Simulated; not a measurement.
# GaH2Et (C2H7Ga): single points with varied inputs

How do the results and run time of GaH2Et (C2H7Ga) respond when the settings are drawn wide?

The runs use an electronic-structure code, Gaussian basis; the settings change from run to run.

**1. The molecule**

An earlier PBE0-D4/def2-SVP relaxation fixed the geometry.

10 atoms, charge 0, spin multiplicity 1.

Atoms are counted from 1 here; the program's logs count them from 0.

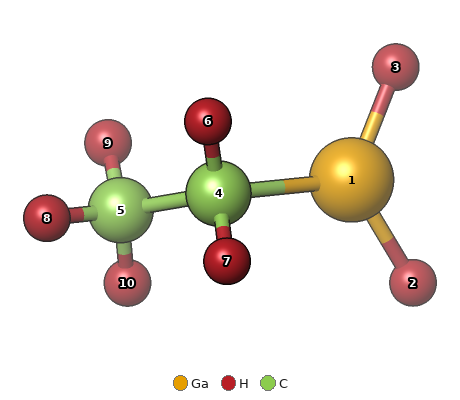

The geometry (gallium amber, hydrogen red, carbon green); atoms are numbered from 1 in the order of the file.

**2. wB97/aug-cc-pVDZ**

Set apart from the defaults: coordinates scaled by 1.05.

Input file in.yaml:

```yaml
crystal:
  periodic: [false, false, false]
  atoms:
    - {symbol: Ga, position_ang: [0.779252, 1.458694, 0.606767]}
    - {symbol: H, position_ang: [2.436004, 1.461322, 0.585718]}
    - {symbol: H, position_ang: [-0.018791, 2.909490, 0.570198]}
    - {symbol: C, position_ang: [-0.264413, -0.339300, 0.602493]}
    - {symbol: C, position_ang: [-0.446983, -0.931080, -0.881779]}
    - {symbol: H, position_ang: [-1.298995, -0.179699, 1.096320]}
    - {symbol: H, position_ang: [0.307993, -1.100173, 1.262074]}
    - {symbol: H, position_ang: [-1.022629, -1.935762, -0.875705]}
    - {symbol: H, position_ang: [-1.041165, -0.211863, -1.567661]}
    - {symbol: H, position_ang: [0.569727, -1.131620, -1.398435]}
basis:
  gaussian: {orbitals: aug-cc-pVDZ}
hamiltonian: {xc: {name: wB97}}
```

Launch:

```sh
> dft run in.yaml --threads 4 --pin off --events-out ev --progress --plain --max-ram 3916MiB
```

The log of the run:

```text
Functional definition: wB97
  name "wB97"
  cite "Chai & Head-Gordon, J. Chem. Phys. 128, 084106 (2008) doi:10.1063/1.2834918"
  cite "Becke, J. Chem. Phys. 107, 8554 (1997) doi:10.1063/1.475007"
  parameter omega = 0.4/bohr
  parameter cx1 = 1.13116
  parameter cx2 = -2.74915
  parameter cx3 = 12.0900
  parameter cx4 = -5.71642
  parameter css1 = -2.55352
  parameter css2 = 11.8926
  parameter css3 = -26.9452
  parameter css4 = 17.0927
  parameter cos1 = 3.99051
  parameter cos2 = -17.0066
  parameter cos3 = 1.07292
  parameter cos4 = 8.88211
  # The coefficients of nought are those of the uniform gas.
  exchange = spin_sum(e_x_unif_sr(omega)*poly(b97_u_x, 1, cx1, cx2, cx3, cx4)) + exact_x_lr(omega)
  correlation = spin_sum(e_c_pw_same_spin*poly(b97_u_same, 1, css1, css2, css3, css4))
      + integral(e_c_pw_opposite_spin*poly(b97_u_opposite, 1, cos1, cos2, cos3, cos4))
1364 factors; their error is unknown
763 factors; integrals over basis functions are off by at most 1.4e-5 eV
mean field evaluation 1: about -54564.0766 eV, gradient 3.9e1 eV
mean field evaluation 2: about -54565.6817 eV, gradient 3.0e1 eV
mean field evaluation 4: about -54568.1116 eV, gradient 7.3e-1 eV
mean field evaluation 8: about -54568.0796 eV, gradient 2.3e-1 eV
mean field evaluation 16: about -54568.0798 eV, gradient 2.4e-5 eV
mean field -54568.07975967 eV, -2005.3399435950 hartree, gradient 2.4e-5 eV, S^2 0.000000; 0 other end points of the search recorded, 0 dependent functions left out
reference -54568.07974083 eV, -2005.3399429025 hartree; 25, 25 occupied and 120, 120 virtual orbitals, 1364 factors
Total energy: -54568.07974083 eV, -2005.3399429025 hartree
```

It took 3.7 s on 4 threads of Arm Neoverse V2, shared host.

**3. B97/cc-pVDZ**

This run has density fitting with cc-pVTZ-jkfit.

Input file in.yaml:

```yaml
crystal:
  periodic: [false, false, false]
  atoms:
    - {symbol: Ga, position_ang: [0.742144, 1.389233, 0.577873]}
    - {symbol: H, position_ang: [2.320004, 1.391736, 0.557827]}
    - {symbol: H, position_ang: [-0.017896, 2.770943, 0.543045]}
    - {symbol: C, position_ang: [-0.251822, -0.323143, 0.573803]}
    - {symbol: C, position_ang: [-0.425698, -0.886743, -0.839789]}
    - {symbol: H, position_ang: [-1.237138, -0.171142, 1.044114]}
    - {symbol: H, position_ang: [0.293327, -1.047784, 1.201975]}
    - {symbol: H, position_ang: [-0.973932, -1.843582, -0.834005]}
    - {symbol: H, position_ang: [-0.991585, -0.201774, -1.493010]}
    - {symbol: H, position_ang: [0.542597, -1.077733, -1.331843]}
basis:
  gaussian: {orbitals: cc-pVDZ, fitting: {mean_field: cc-pVTZ-jkfit}}
hamiltonian: {xc: {name: B97}}
scf: {omitted_lower_state_checks: [starts]}
```

The command is unchanged.

The log of the run:

```text
Functional definition: B97
  name "B97"
  cite "Becke, J. Chem. Phys. 107, 8554 (1997) doi:10.1063/1.475007"
  parameter cx = 0.1943
  parameter cx0 = 0.8094
  parameter cx1 = 0.5073
  parameter cx2 = 0.7481
  parameter css0 = 0.1737
  parameter css1 = 2.3487
  parameter css2 = -2.4868
  parameter cos0 = 0.9454
  parameter cos1 = 0.7471
  parameter cos2 = -4.5961
  exchange = spin_sum(e_x_unif_s*poly(b97_u_x, cx0, cx1, cx2)) + cx*exact_x
  correlation = spin_sum(e_c_pw_same_spin*poly(b97_u_same, css0, css1, css2))
      + integral(e_c_pw_opposite_spin*poly(b97_u_opposite, cos0, cos1, cos2))
these checks for a lower state are left out or cut short: starts
575 factors; integrals over basis functions are off by at most 4.3e-2 eV
mean field evaluation 1: about -54554.8394 eV, gradient 5.1e1 eV
mean field evaluation 2: about -54546.9398 eV, gradient 7.2e1 eV
mean field evaluation 4: about -54561.5151 eV, gradient 1.6e0 eV
mean field evaluation 8: about -54561.5218 eV, gradient 2.5e-2 eV
mean field -54561.52179578 eV, -2005.0989428670 hartree, gradient 2.8e-5 eV, S^2 0.000000; 0 other end points of the search recorded, 0 dependent functions left out
reference -54561.52182244 eV, -2005.0989438467 hartree; 25, 25 occupied and 65, 65 virtual orbitals, 575 factors
Total energy: -54561.52182244 eV, -2005.0989438467 hartree
Checks for a lower state left out: starts
```

Run time: 1.5 s. Hardware: 4 threads of Arm Neoverse V2, shared host.

**4. BHLYP/def2-SVP**

This run has charge +1, multiplicity 2, restricted open-shell orbitals, atoms shaken by 0.15 Å.

Input file in.yaml:

```yaml
crystal:
  periodic: [false, false, false]
  atoms:
    - {symbol: Ga, position_ang: [0.696729, 1.110775, 0.623555]}
    - {symbol: H, position_ang: [2.321989, 1.308385, 0.841096]}
    - {symbol: H, position_ang: [-0.033270, 2.569904, 0.504037]}
    - {symbol: C, position_ang: [-0.261216, -0.242389, 0.315251]}
    - {symbol: C, position_ang: [-0.716806, -0.897001, -0.819901]}
    - {symbol: H, position_ang: [-1.352537, -0.110379, 0.995935]}
    - {symbol: H, position_ang: [0.092392, -1.171712, 1.453688]}
    - {symbol: H, position_ang: [-1.130209, -1.855450, -0.885841]}
    - {symbol: H, position_ang: [-1.078609, -0.198672, -1.644524]}
    - {symbol: H, position_ang: [0.657908, -1.187512, -1.359034]}
basis:
  gaussian: {orbitals: def2-SVP}
total_charge: 1
magnetization: {spin_polarized: false, initial_magnetization: 1}
hamiltonian: {xc: {name: BHLYP}}
```

Same command.

The log of the run:

```text
Functional definition: BHLYP
  name "BHLYP"
  cite "Becke, J. Chem. Phys. 98, 1372 (1993) doi:10.1063/1.464304"
  cite "Becke, Phys. Rev. A 38, 3098 (1988) doi:10.1103/PhysRevA.38.3098"
  cite "Lee, Yang & Parr, Phys. Rev. B 37, 785 (1988) doi:10.1103/PhysRevB.37.785"
  parameter a = 0.5
  exchange = (1 - a)*b88_x + a*exact_x
  correlation = lyp_c
977 factors; integrals over basis functions are off by at most 1.3e-3 eV
mean field evaluation 1: about -54525.8561 eV, gradient 7.3e1 eV
mean field evaluation 2: about -54525.8538 eV, gradient 7.3e1 eV
mean field evaluation 4: about -54539.6283 eV, gradient 1.1e1 eV
mean field evaluation 8: about -54540.3703 eV, gradient 1.5e0 eV
mean field evaluation 16: about -54540.3799 eV, gradient 7.3e-3 eV
mean field evaluation 32: about -54528.6371 eV, gradient 6.1e1 eV
mean field -54540.37994186 eV, -2004.3219940660 hartree, gradient 4.4e-5 eV, S^2 0.750000; 4 other end points of the search recorded, 0 dependent functions left out
reference -54540.38011548 eV, -2004.3220004465 hartree; 25, 24 occupied and 70, 71 virtual orbitals, 977 factors
Total energy: -54540.38011548 eV, -2004.3220004465 hartree
```

Wall time 2.8 s (4 threads of Arm Neoverse V2, shared host).

**5. B2GP-PLYP/def2-mTZVP**

Options: charge -1, multiplicity 2.

Input file in.yaml:

```yaml
crystal:
  periodic: [false, false, false]
  atoms:
    - {symbol: Ga, position_ang: [0.742144, 1.389233, 0.577873]}
    - {symbol: H, position_ang: [2.320004, 1.391736, 0.557827]}
    - {symbol: H, position_ang: [-0.017896, 2.770943, 0.543045]}
    - {symbol: C, position_ang: [-0.251822, -0.323143, 0.573803]}
    - {symbol: C, position_ang: [-0.425698, -0.886743, -0.839789]}
    - {symbol: H, position_ang: [-1.237138, -0.171142, 1.044114]}
    - {symbol: H, position_ang: [0.293327, -1.047784, 1.201975]}
    - {symbol: H, position_ang: [-0.973932, -1.843582, -0.834005]}
    - {symbol: H, position_ang: [-0.991585, -0.201774, -1.493010]}
    - {symbol: H, position_ang: [0.542597, -1.077733, -1.331843]}
basis:
  gaussian: {orbitals: def2-mTZVP}
total_charge: -1
magnetization: {spin_polarized: true, initial_magnetization: 1}
hamiltonian: {xc: {name: B2GP-PLYP}}
scf: {omitted_lower_state_checks: [starts]}
output: {forces: true}
```

Same command.

The log of the run:

```text
Functional definition: B2GP-PLYP
  name "B2GP-PLYP"
  cite "Karton, Tarnopolsky, Lamère, Schatz & Martin, J. Phys. Chem. A 112, 12868 (2008) doi:10.1021/jp801805p"
  cite "Becke, Phys. Rev. A 38, 3098 (1988) doi:10.1103/PhysRevA.38.3098"
  cite "Lee, Yang & Parr, Phys. Rev. B 37, 785 (1988) doi:10.1103/PhysRevB.37.785"
  parameter a = 0.65
  parameter c = 0.36
  exchange = (1 - a)*b88_x + a*exact_x
  correlation = (1 - c)*lyp_c + c*(mp2_os + mp2_ss)
these checks for a lower state are left out or cut short: starts
937 factors; integrals over basis functions are off by at most 1.0e-3 eV
mean field evaluation 1: about -54541.1352 eV, gradient 1.6e1 eV
mean field evaluation 2: about -54541.1336 eV, gradient 1.6e1 eV
mean field evaluation 4: about -54542.3715 eV, gradient 2.4e0 eV
mean field evaluation 8: about -54542.3977 eV, gradient 1.0e-1 eV
mean field evaluation 16: about -54542.3980 eV, gradient 1.7e-4 eV
mean field -54542.39799153 eV, -2004.3961560237 hartree, gradient 9.1e-6 eV, S^2 0.757016; 0 other end points of the search recorded, 0 dependent functions left out
11 core orbitals not correlated: weight in the atoms' cores, before any rotation towards them, 1.000 or more for the frozen orbitals, at most 0.000 for the correlated occupied ones
reference -54542.39812390 eV, -2004.3961608879 hartree; 15, 14 occupied and 69, 70 virtual orbitals, 937 factors
second order -15.24007860 eV of doubles, -0.00000000 eV of singles
the calculation of the forces begins
Total energy: -54547.88455219 eV, -2004.5977834089 hartree
Atom 0 at     0.742144     1.389233     0.577873 Å, force     0.299083     0.578449     0.265307 eV/Å
Atom 1 at     2.320004     1.391736     0.557827 Å, force     0.222841    -0.053614    -0.028563 eV/Å
Atom 2 at    -0.017896     2.770943     0.543045 Å, force    -0.153068     0.169036    -0.031283 eV/Å
Atom 3 at    -0.251822    -0.323143     0.573803 Å, force    -0.164264    -0.350044     0.010762 eV/Å
Atom 4 at    -0.425698    -0.886743    -0.839789 Å, force    -0.201084    -0.372220    -0.260086 eV/Å
Atom 5 at    -1.237138    -0.171142     1.044114 Å, force     0.263817    -0.114566    -0.159091 eV/Å
Atom 6 at     0.293327    -1.047784     1.201975 Å, force    -0.234012     0.148133    -0.222583 eV/Å
Atom 7 at    -0.973932    -1.843582    -0.834005 Å, force     0.013995    -0.017188    -0.086373 eV/Å
Atom 8 at    -0.991585    -0.201774    -1.493010 Å, force     0.285445    -0.163746     0.289711 eV/Å
Atom 9 at     0.542597    -1.077733    -1.331843 Å, force    -0.332753     0.175759     0.222198 eV/Å
Dipole moment:    -0.331452    -0.601660    -0.163635 e Å
Checks for a lower state left out: starts
```

It took 4.7 s on 4 threads of Arm Neoverse V2, shared host.

Largest force 0.703 eV/Å, ⟨S²⟩ 0.757.

**6. All runs side by side**

```csv
level,charge,multiplicity,geometry,functions,energy (eV),time
wB97/aug-cc-pVDZ,0,1,scaled,145,-54568.080,3.7 s
B97/cc-pVDZ,0,1,relaxed,90,-54561.522,1.5 s
BHLYP/def2-SVP,1,2,shaken,95,-54540.380,2.8 s
B2GP-PLYP/def2-mTZVP,-1,2,relaxed,95,-54547.885,4.7 s
```

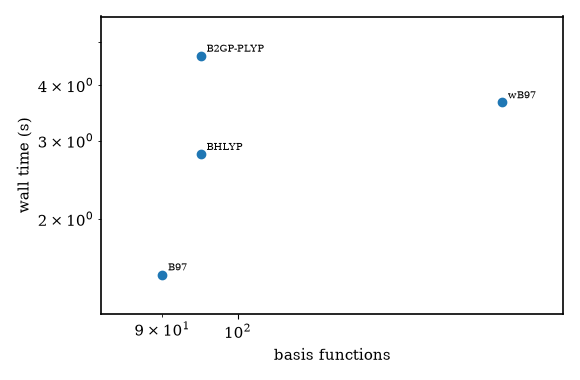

Wall time against the number of basis functions (shared host).

**7. Summary of results**

```
quantity                        value
    runs                            4
quickest           B97/cc-pVDZ, 1.5 s
 slowest  B2GP-PLYP/def2-mTZVP, 4.7 s
```

**Reading.** The runs differ in state or geometry as well as level, so their energies can't be set against each other. B2GP-PLYP/def2-mTZVP took 3 times as long as B97/cc-pVDZ. The jobs differ in tasks and options as well as level.
